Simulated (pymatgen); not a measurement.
# Ti₄O₅: X-ray and neutron lines compared

Ti₄O₅ (space group I4/m, No. 87), a = 6.612 Å and c = 4.151 Å (computed by DFT). Both patterns were computed from this one structure by kinematic theory, for Ag Kα radiation (0.5609 Å) and neutrons of 1.225 Å (nuclear scattering alone). The axis Q = 4π sin θ/λ doesn’t depend on the wavelength, so lines of the same planes stand at the same place.

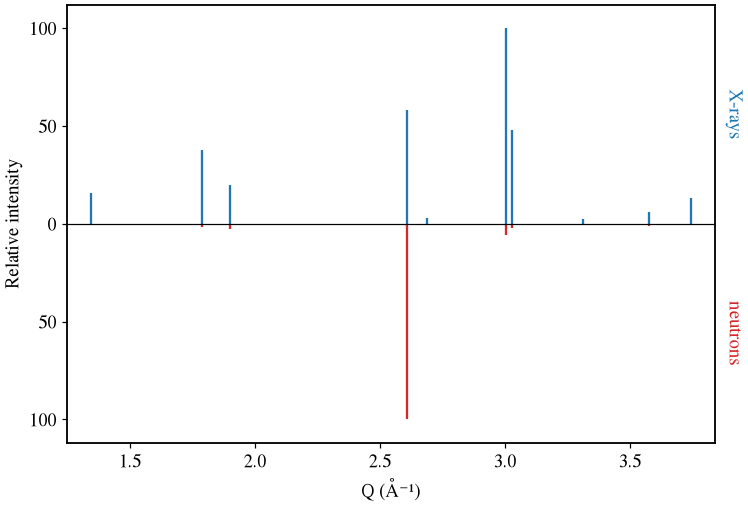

In the range that both cover, (130) (d = 2.091 Å) is the strongest line with X-rays and (211) (d = 2.408 Å) with neutrons. (211) goes from 58 % with X-rays to 100 % with neutrons. (130) goes from 100 % with X-rays to 6 % with neutrons. X-rays scatter from electrons, so Ti with 22 of them outweighs O with 8, and the atoms' scattering falls off towards high Q. Neutrons scatter from nuclei, without such a fall-off, and with scattering lengths that have nothing to do with the number of electrons: −3.4 fm for Ti and 5.8 fm for O. The negative sign of Ti means a phase opposite to that of the other nuclei. The X-ray pattern was computed with B factors of 1.0 to 1.6 Å², the neutron pattern with B factors of 1.1 to 1.4 Å². Both patterns are scaled to their strongest line in the range shown; lines under about 0.5 % are missing. The run says nothing on whether this crystal structure is the stable one.

What the underlying runs cost (pymatgen, Ti4O5), all on 1 thread of Arm Neoverse V1, shared host:

| run | wall time |
| --- | --- |
| X-ray powder pattern | 1.4 s |
| neutron powder pattern | 1.4 s |
